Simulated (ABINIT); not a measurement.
**Te (P3_121): a self-consistent loop beyond G0W0, cycle by cycle**

Wanted: G0W0 and self-consistent gaps of Te (P3_121), with the cost of the cycles.

Method: PBE and many-body steps on it, plane waves, in ABINIT 10.8.3.

### Step 1. The starting structure

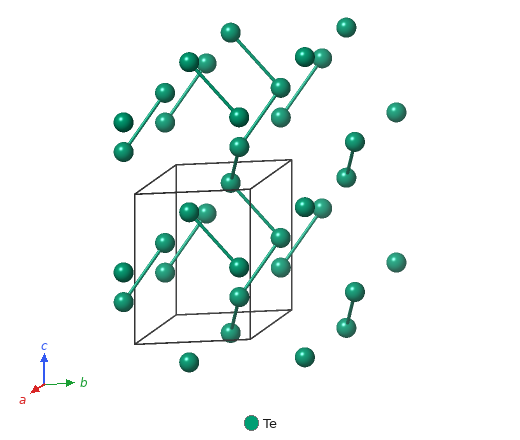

The starting structure, seen slightly off an axis (tellurium teal). 2×2×2 cells are drawn. Bonds to atoms that aren't drawn are left out. Some periodic images of atoms are drawn too.

As a file:

```cif
data_structure
_symmetry_space_group_name_H-M 'P 1'
_symmetry_Int_Tables_number 1
_cell_length_a 4.4572
_cell_length_b 4.4572
_cell_length_c 5.9290
_cell_angle_alpha 90.000
_cell_angle_beta 90.000
_cell_angle_gamma 120.000
_cell_volume 102.01
loop_
_atom_site_label
_atom_site_type_symbol
_atom_site_fract_x
_atom_site_fract_y
_atom_site_fract_z
_atom_site_occupancy
Te1 Te 0.26330 0.00000 0.33333 1
Te2 Te 0.00000 0.26330 0.66667 1
Te3 Te 0.73670 0.73670 0.00000 1
```

The cell and positions come from the Crystallography Open Database and are kept as given unless a step says otherwise. Spin-orbit coupling is left out unless a step names it.

### Step 2. Empty states on the mesh, 3×3×2 mesh, 142 bands

This step: ABINIT 10.8.3; DFT, PBE, plane waves, norm-conserving pseudopotentials.

The sums over transitions need many empty states on a uniform mesh; this step solves for them.

Contents of run.abi:

```
acell 3*1.0 Angstrom
rprim 
  4.457199999972 0.000000000006 0.000000000000
  -2.228599999992 3.860048429721 0.000000000000
  0.000000000000 0.000000000000 5.929000000000
ntypat 1
znucl 52
natom 3
typat 1 1 1
xred 
  0.263300000000 0.000000000000 0.333333333333
  -0.000000000000 0.263300000000 0.666666666667
  0.736700000000 0.736700000000 -0.000000000000
pp_dirpath "pseudos"
pseudos "Te.upf"
ecut 39
ngkpt 3 3 2
nshiftk 1
shiftk 0 0 0
kptopt 1
chksymbreak 0
iscf -2
irdden 1
istwfk *1
nband 142
nbdbuf 12
tolwfr 1e-09
nstep 60
prtvol 0
indata_prefix "in"
outdata_prefix "out"
tmpdata_prefix "tmp"
```

On the command line:

```
$ OMP_NUM_THREADS=1 mpirun -n 6 abinit run.abi > log
```

Numbers of over 12 decimals in the logs are rounded to 6 here.

Log:

```text
.Version 10.8.3 of ABINIT. v10.8.2 released Aug 2026.

 Symmetries : space group P3_1 2 1 (#152); Bravais hP (primitive hexag.)
[... echo of the input left out ...]
== DATASET  1 ==================================================================
-   mpi_nproc: 6, omp_nthreads: 1 (-1 if OMP is not activated)

--- !DatasetInfo
iteration_state: {dtset: 1, }
dimensions: {natom: 3, nkpt: 6, mband: 142, nsppol: 1, nspinor: 1, nspden: 1, mpw: 8029, }
cutoff_energies: {ecut:  39.0, pawecutdg:  -1.0, }
[...]
1.73762    1.76098    1.76988    1.76988    1.77226    1.77927    1.77927    1.81429
   1.81429    1.82308    1.83649    1.85541    1.85541    1.92009    1.92009    1.92726
   1.92726    1.94563    1.95841    1.97673    1.97751    1.98423
 prteigrs : prtvol=0 or 1, do not print more k-points.

== END DATASET(S) ==============================================================
================================================================================

 -outvars: echo values of variables after computation  --------
            nband         142
             nkpt           6
          spgroup         152
 [... the other variables as echoed above ...]

 Calculation completed.
```

The job ended after 70 s (6 MPI ranks of Intel Xeon 6975P-C (Granite Rapids), shared host; peak memory 0.66 GiB; 7 min of CPU time).

Numbers from this step:

```yaml
gap: 0.1818 eV
k_of_the_valence_top: 0.3333, 0.3333, 0.5
k_of_the_conduction_bottom: 0.3333, 0.3333, 0.5
least_direct_gap: 0.1818 eV
k_points_computed: 6
lowest_point_of_the_top_converged_band_above_the_valence_top: 42.82 eV
```

On this mesh the gap is 0.182 eV.

The density comes from a self-consistent run that is not shown.

### Step 3. Screening, 3×3×2 mesh, 130 bands, screening to 106.1 eV

The RPA dielectric matrix is built and inverted for each q.

This step: RPA screening on PBE, plane waves, norm-conserving pseudopotentials.

run.abi, as its differences from that of step 2:

```diff
@@ -21,10 +21,11 @@
 chksymbreak 0
-iscf -2
-irdden 1
 istwfk *1
-nband 142
-nbdbuf 12
-tolwfr 1e-09
-nstep 60
-prtvol 0
+occopt 1
+irdwfk 1
+optdriver 3
+nband 130
+ecuteps 3.9
+inclvkb 2
+awtr 1
+symchi 1
 indata_prefix "in"
```

On the command line:

```
$ OMP_NUM_THREADS=1 mpirun -n 8 abinit run.abi > log
```

Log:

```text
.Version 10.8.3 of ABINIT. v10.8.2 released Aug 2026.

 Symmetries : space group P3_1 2 1 (#152); Bravais hP (primitive hexag.)
[... echo of the input left out ...]
== DATASET  1 ==================================================================
-   mpi_nproc: 8, omp_nthreads: 1 (-1 if OMP is not activated)

--- !DatasetInfo
iteration_state: {dtset: 1, }
dimensions: {natom: 3, nkpt: 6, mband: 130, nsppol: 1, nspinor: 1, nspden: 1, mpw: 8029, }
cutoff_energies: {ecut:  39.0, pawecutdg:  -1.0, }
electrons: {nelect:   7.20000000E+01, charge:   0.00000000E+00, occopt:   1.00000000E+00, tsmear:   1.00000000E-02, }

 SCREENING: Calculation of the susceptibility and dielectric matrices

 Based on a program developped by R.W. Godby, V. Olevano, G. Onida, and L. Reining.
 Incorporated in ABINIT by V. Olevano, G.-M. Rignanese, and M. Torrent.
.Using double precision arithmetic ; gwpc =  8

[... cell and pseudopotentials left out ...]
--------------------------------------------------------------------------------

 ==== K-mesh for the wavefunctions ====
 Number of points in the irreducible wedge :     6
[... list of points left out ...]
 Together with  6 symmetry operations and time-reversal symmetry
 yields    18 points in the full Brillouin Zone.

 ==== Q-mesh for the screening function ====
 Number of points in the irreducible wedge :     6
[... list of points left out ...]
 Together with  6 symmetry operations and time-reversal symmetry
 yields    18 points in the full Brillouin Zone.

 setmesh: FFT mesh size selected  =    27x   27x   45
          total number of points  =        32805

 vcoul_init : cutoff-mode = AUXILIARY_FUNCTION
 q-points for optical limit:   1
     1)      0.000010    0.000020    0.000030

- screening: taking advantage of time-reversal symmetry
- Maximum band index for partially occupied states nbvw = 36
- Remaining bands to be divided among processors   nbcw = 94
- Number of bands treated by each node ~11

 Number of electrons calculated from density =   72.0000; Expected =   72.0000
 average of density, n =  0.104592
 r_s =    1.3167
 omega_plasma =   31.1965 [eV]

 calculating chi0 at frequencies [eV] :
  1    0.000000E+00    0.000000E+00
  2    0.000000E+00    3.119646E+01

--------------------------------------------------------------------------------
  q-point number  1        q = ( 0.000000, 0.000000, 0.000000) [r.l.u.]
--------------------------------------------------------------------------------
[... chi0 elements left out ...]
 For q-point:  0.000010 0.000020 0.000030
  dielectric constant =   1.40249E+03
  dielectric constant without local fields =   1.74707E+03

  Average fulfillment of the sum rule on Im[epsilon] for q-point    1 :     52.82  [%]
[... wings left out ...]
  q-point number  2        q = ( 0.333333, 0.000000, 0.000000) [r.l.u.]
--------------------------------------------------------------------------------
[... chi0 elements left out ...]
  Average fulfillment of the sum rule on Im[epsilon] for q-point    2 :     58.97  [%]

 [... 4 further q-points ...]
```

Elapsed: 59 s, on 8 MPI ranks; peak memory 2.4 GiB.

Numbers from this step:

```yaml
eps_infinity_with_local_fields_on_this_mesh_along_the_program_s_q_direction: 1402
the_same_without_local_fields: 1747
plasma_frequency: 31.20 eV
plane_waves_in_the_screening_matrix: 237
```

Local fields lower ε∞ by 20 %. The value itself is an artefact of the mesh, where one narrow direct gap carries too much weight.

### Step 4. G0W0

The self-energy is evaluated for the states that the input lists, and the levels follow from it, in one-shot runs by the linearised quasiparticle equation.

This step: G0W0 on PBE, plane waves, norm-conserving pseudopotentials.

run.abi, as its differences from that of step 3:

```diff
@@ -24,8 +24,17 @@
 irdwfk 1
-optdriver 3
+optdriver 4
 nband 130
+gwcalctyp 0
+ecutsigx 39
+symsigma 1
+nkptgw 2
+kptgw 
+  0.3333333333 0.3333333333 0.5000000000
+  0.0000000000 0.0000000000 0.0000000000
+bdgw 
+  35 39
+  34 38
 ecuteps 3.9
-inclvkb 2
-awtr 1
-symchi 1
+irdscr 1
+ppmodel 1
 indata_prefix "in"
```

Log:

```text
.Version 10.8.3 of ABINIT. v10.8.2 released Aug 2026.

 Symmetries : space group P3_1 2 1 (#152); Bravais hP (primitive hexag.)
[... echo of the input left out ...]
== DATASET  1 ==================================================================
-   mpi_nproc: 8, omp_nthreads: 1 (-1 if OMP is not activated)

--- !DatasetInfo
iteration_state: {dtset: 1, }
dimensions: {natom: 3, nkpt: 6, mband: 130, nsppol: 1, nspinor: 1, nspden: 1, mpw: 8029, }
cutoff_energies: {ecut:  39.0, pawecutdg:  -1.0, }
electrons: {nelect:   7.20000000E+01, charge:   0.00000000E+00, occopt:   1.00000000E+00, tsmear:   1.00000000E-02, }

 SIGMA: Calculation of the GW corrections

 Based on a program developped by R.W. Godby, V. Olevano, G. Onida, and L. Reining.
 Incorporated in ABINIT by V. Olevano, G.-M. Rignanese, and M. Torrent.
.Using double precision arithmetic ; gwpc =  8

[... cell and pseudopotentials left out ...]
--------------------------------------------------------------------------------

 ==== K-mesh for the wavefunctions ====
 Number of points in the irreducible wedge :     6
[... list of points left out ...]
 Together with  6 symmetry operations and time-reversal symmetry
 yields    18 points in the full Brillouin Zone.

 ==== Q-mesh for screening function ====
 Number of points in the irreducible wedge :     6
[... list of points left out ...]
 Together with  6 symmetry operations and time-reversal symmetry
 yields    18 points in the full Brillouin Zone.

 vcoul_init : cutoff-mode = AUXILIARY_FUNCTION
 q-points for optical limit:   1
     1)      0.000010    0.000020    0.000030
 setmesh: FFT mesh size selected  =    45x   45x   72
          total number of points  =       145800

 Number of electrons calculated from density =   72.0000; Expected =   72.0000
 average of density, n =  0.104592
 r_s =    1.3167
 omega_plasma =   31.1965 [eV]

 === KS Band Gaps ===
  >>>> For spin  1
   Minimum direct gap =   0.1818 [eV], located at k-point      :   0.3333  0.3333  0.5000
   Fundamental gap    =   0.1818 [eV], Top of valence bands at :   0.3333  0.3333  0.5000
                                       Bottom of conduction at :   0.3333  0.3333  0.5000
 SIGMA fundamental parameters:
 PLASMON POLE MODEL  1
 number of plane-waves for SigmaX                 8029
 number of plane-waves for SigmaC and W            237
 number of plane-waves for wavefunctions          8029
 number of bands                                   130
 number of independent spin polarizations            1
 number of spinorial components                      1
 number of k-points in IBZ                           6
 number of q-points in IBZ                           6
 number of symmetry operations                       6
 number of k-points in BZ                           18
 number of q-points in BZ                           18
 number of frequencies for dSigma/dE                 9
 frequency step for dSigma/dE [eV]                0.25
 number of omega for Sigma on real axis              0
 max omega for Sigma on real axis  [eV]           0.00
 zcut for avoiding poles [eV]                     0.10

 EPSILON^-1 parameters (SCR file):
 dimension of the eps^-1 matrix on file            237
 dimension of the eps^-1 matrix used               237
 number of plane-waves for wavefunctions          8029
 number of bands                                   130
 number of q-points in IBZ                           6
 number of frequencies                               2
 number of real frequencies                          1
 number of imag frequencies                          1

 matrix elements of self-energy operator (all in [eV])

 Perturbative Calculation

--- !SelfEnergy_ee
iteration_state: {dtset: 1, }
kpoint     : [   0.333,    0.333,    0.500, ]
spin       : 1
KS_gap     :    0.182
QP_gap     :    0.431
Delta_QP_KS:    0.249
data: !SigmaeeData |
     Band     E0 <VxcDFT>   SigX SigC(E0)      Z dSigC/dE  Sig(E)    E-E0       E
       35   6.789 -13.358 -14.464   1.200   0.792  -0.262 -13.283   0.075   6.863
       36   6.789 -13.358 -14.464   1.200   0.792  -0.262 -13.283   0.075   6.863
       37   6.970 -12.734  -9.278  -3.048   0.794  -0.259 -12.410   0.324   7.295
       38   8.255 -12.751  -9.028  -3.297   0.793  -0.261 -12.413   0.338   8.593
       39   8.255 -12.751  -9.028  -3.297   0.793  -0.261 -12.413   0.338   8.593

--- !SelfEnergy_ee
iteration_state: {dtset: 1, }
kpoint     : [   0.000,    0.000,    0.000, ]
spin       : 1
KS_gap     :    1.788
QP_gap     :    2.207
Delta_QP_KS:    0.419
data: !SigmaeeData |
     Band     E0 <VxcDFT>   SigX SigC(E0)      Z dSigC/dE  Sig(E)    E-E0       E
       34   5.149 -12.231 -14.293   1.939   0.784  -0.275 -12.328  -0.096   5.053
       35   5.149 -12.231 -14.293   1.939   0.784  -0.275 -12.328  -0.096   5.053
       36   6.054 -12.584 -14.420   1.761   0.787  -0.270 -12.643  -0.060   5.994
       37   7.841 -13.079  -9.444  -3.180   0.790  -0.266 -12.720   0.359   8.201
       38   7.841 -13.079  -9.444  -3.180   0.790  -0.266 -12.720   0.359   8.201

== END DATASET(S) ==============================================================
================================================================================

 -outvars: echo values of variables after computation  --------
           etotal      0.0000000000E+00
            nband         130
             nkpt           6
          spgroup         152
 [... the other variables as echoed above ...]

 Calculation completed.
```

Elapsed: 9.2 s, on 8 MPI ranks; peak memory 1.4 GiB.

This step gave:

* G0W0 gap on the points computed: 0.4320 eV
* starting gap on the mesh: 0.1818 eV
* k of the valence top: 0.3333, 0.3333, 0.5
* k of the conduction bottom: 0.3333, 0.3333, 0.5
* Z at the valence top: 0.792
* Z at the conduction bottom: 0.794
* least direct G0W0 gap on the computed points: 0.4320 eV

The gap on the mesh goes from 0.18 eV to 0.43 eV, a correction of +0.25 eV.

### Step 5. evGW0, cycle 1

This step: evGW0 on PBE, plane waves, norm-conserving pseudopotentials.

run.abi, as its differences from that of step 4:

```diff
@@ -26,12 +26,20 @@
 nband 130
-gwcalctyp 0
+gwcalctyp 10
 ecutsigx 39
 symsigma 1
-nkptgw 2
+nkptgw 6
 kptgw 
+  0.0000000000 0.0000000000 0.0000000000
+  0.3333333333 0.0000000000 0.0000000000
+  0.3333333333 0.3333333333 0.0000000000
+  0.0000000000 0.0000000000 0.5000000000
+  0.3333333333 0.0000000000 0.5000000000
   0.3333333333 0.3333333333 0.5000000000
-  0.0000000000 0.0000000000 0.0000000000
 bdgw 
-  35 39
-  34 38
+  28 42
+  28 42
+  28 42
+  28 42
+  28 42
+  28 42
 ecuteps 3.9
```

Log:

```text
.Version 10.8.3 of ABINIT. v10.8.2 released Aug 2026.

 Symmetries : space group P3_1 2 1 (#152); Bravais hP (primitive hexag.)
[... echo of the input left out ...]
== DATASET  1 ==================================================================
-   mpi_nproc: 8, omp_nthreads: 1 (-1 if OMP is not activated)

--- !DatasetInfo
iteration_state: {dtset: 1, }
dimensions: {natom: 3, nkpt: 6, mband: 130, nsppol: 1, nspinor: 1, nspden: 1, mpw: 8029, }
cutoff_energies: {ecut:  39.0, pawecutdg:  -1.0, }
electrons: {nelect:   7.20000000E+01, charge:   0.00000000E+00, occopt:   1.00000000E+00, tsmear:   1.00000000E-02, }

 SIGMA: Calculation of the GW corrections

 Based on a program developped by R.W. Godby, V. Olevano, G. Onida, and L. Reining.
 Incorporated in ABINIT by V. Olevano, G.-M. Rignanese, and M. Torrent.
.Using double precision arithmetic ; gwpc =  8

[... cell and pseudopotentials left out ...]
--------------------------------------------------------------------------------

 ==== K-mesh for the wavefunctions ====
 Number of points in the irreducible wedge :     6
[... list of points left out ...]
 Together with  6 symmetry operations and time-reversal symmetry
 yields    18 points in the full Brillouin Zone.

 ==== Q-mesh for screening function ====
 Number of points in the irreducible wedge :     6
[... list of points left out ...]
 Together with  6 symmetry operations and time-reversal symmetry
 yields    18 points in the full Brillouin Zone.

 vcoul_init : cutoff-mode = AUXILIARY_FUNCTION
 q-points for optical limit:   1
     1)      0.000010    0.000020    0.000030
 setmesh: FFT mesh size selected  =    45x   45x   72
          total number of points  =       145800

 Number of electrons calculated from density =   72.0000; Expected =   72.0000
[...]
KS_gap     :    2.438
QP_gap     :    2.732
Delta_QP_KS:    0.294
data: !SigmaeeData |
     Band     E_DFT   <VxcDFT>   E(N-1)  <Hhartree>   SigX  SigC[E(N-1)]    Z     dSigC/dE  Sig[E(N)]  DeltaE  E(N)_pert E(N)_diago
[...]
--- !SelfEnergy_ee
iteration_state: {dtset: 1, }
kpoint     : [   0.333,    0.333,    0.500, ]
spin       : 1
KS_gap     :    0.182
QP_gap     :    0.431
Delta_QP_KS:    0.249
data: !SigmaeeData |
     Band     E_DFT   <VxcDFT>   E(N-1)  <Hhartree>   SigX  SigC[E(N-1)]    Z     dSigC/dE  Sig[E(N)]  DeltaE  E(N)_pert E(N)_diago
[...]
41    13.358    -9.049    13.358    22.407    -4.363    -4.639     0.796    -0.257    -9.012     0.037    13.395    13.404
       42    13.358    -9.049    13.358    22.407    -4.363    -4.639     0.796    -0.257    -9.012     0.037    13.395    13.404

 New Fermi energy :        2.620556E-01 Ha ,    7.130896E+00 eV

 === QP Band Gaps ===
  >>>> For spin  1
   Minimum direct gap =   0.4956 [eV], located at k-point      :   0.3333  0.3333  0.5000
   Fundamental gap    =   0.4956 [eV], Top of valence bands at :   0.3333  0.3333  0.5000
                                       Bottom of conduction at :   0.3333  0.3333  0.5000

 writing QP data on file : out_QPS

 Convergence of QP corrections
 >>>>> For spin  1 <<<<<
.  kptgw no:  1; Maximum DeltaE = (   0.000   0.000) for band index:  1
.  kptgw no:  2; Maximum DeltaE = (   0.000   0.000) for band index: 12
.  kptgw no:  3; Maximum DeltaE = (   0.132   0.002) for band index: 12
.  kptgw no:  4; Maximum DeltaE = (  -0.166   0.000) for band index:  3
.  kptgw no:  5; Maximum DeltaE = (   0.085  -0.001) for band index: 12
.  kptgw no:  6; Maximum DeltaE = (   0.003  -0.000) for band index: 12

== END DATASET(S) ==============================================================
================================================================================

 -outvars: echo values of variables after computation  --------
           etotal      0.0000000000E+00
            nband         130
             nkpt           6
          spgroup         152
 [... the other variables as echoed above ...]

 Calculation completed.
```

Elapsed: 71 s, on 8 MPI ranks; peak memory 3.4 GiB; 9.5 min of CPU time.

This step gave:

* quasiparticle gap on the mesh: 0.4960 eV
* gap of the density functional on the mesh: 0.1818 eV
* k of the valence top: 0.3333, 0.3333, 0.5
* k of the conduction bottom: 0.3333, 0.3333, 0.5
* Z at the valence top: 0.792
* Z at the conduction bottom: 0.794
* least direct quasiparticle gap on the computed points: 0.4960 eV

Against G0W0 in ABINIT (3×3×2 mesh, 130 bands, screening to 106.1 eV, Godby-Needs plasmon pole), the gap moves by +0.064 eV. This first cycle still uses the starting levels; it takes the full correction, at all points of the mesh, and its linearised value is 0.432 eV.

### Step 6. evGW0, cycle 2

The corrected levels of the last cycle go back in.

run.abi, as its differences from that of step 5:

```diff
@@ -47,2 +47,3 @@
 ppmodel 1
+irdqps 1
 indata_prefix "in"
```

Log:

```text
.Version 10.8.3 of ABINIT. v10.8.2 released Aug 2026.

 Symmetries : space group P3_1 2 1 (#152); Bravais hP (primitive hexag.)
[... echo of the input left out ...]
== DATASET  1 ==================================================================
-   mpi_nproc: 8, omp_nthreads: 1 (-1 if OMP is not activated)

--- !DatasetInfo
iteration_state: {dtset: 1, }
dimensions: {natom: 3, nkpt: 6, mband: 130, nsppol: 1, nspinor: 1, nspden: 1, mpw: 8029, }
cutoff_energies: {ecut:  39.0, pawecutdg:  -1.0, }
[...]
.  kptgw no:  4; Maximum DeltaE = (   0.045   0.001) for band index:  1
.  kptgw no:  5; Maximum DeltaE = (   0.037   0.001) for band index:  2
.  kptgw no:  6; Maximum DeltaE = (   0.017   0.001) for band index:  3

== END DATASET(S) ==============================================================
================================================================================

 -outvars: echo values of variables after computation  --------
           etotal      0.0000000000E+00
            nband         130
             nkpt           6
          spgroup         152
 [... the other variables as echoed above ...]

 Calculation completed.
```

Run time: 68 s. Hardware: 8 MPI ranks; peak memory 3.4 GiB; 9 min of CPU time.

Numbers from this step:

- quasiparticle gap on the mesh: 0.4530 eV
- gap of the density functional on the mesh: 0.1818 eV
- k of the valence top: 0.3333, 0.3333, 0.5
- k of the conduction bottom: 0.3333, 0.3333, 0.5
- least direct quasiparticle gap on the computed points: 0.4530 eV

Against the cycle before, the gap moves by −0.043 eV.

(Continued in part 2 of 3.)

[Paths, hosts, dates, memory and timing lines, banners, echoed tables and standing remarks are left out of the program output.]

[Logs are printed without paths, hosts, clocks, repeated set-up lines and the standing remarks that a program may print on its own settings, such as how far it seeks lower states.]

[Runs of the session that timed out or met a known fault of the program may be left out.]

[Hosts, paths, dates, database ids (printed as entryN), source tags and the programs' standing remarks are cut or masked in the printed files.]

[G0W0 gaps are taken among the corrected bands and points alone; a level outside them can change the order at an edge.]

[Where the unnamed code stands beside ABINIT at settings called matched, ABINIT's density can come from a denser mesh and the files from another edition; pairs whose starting gaps differed by over 0.03 eV were left out, so agreement reads better than it is.]
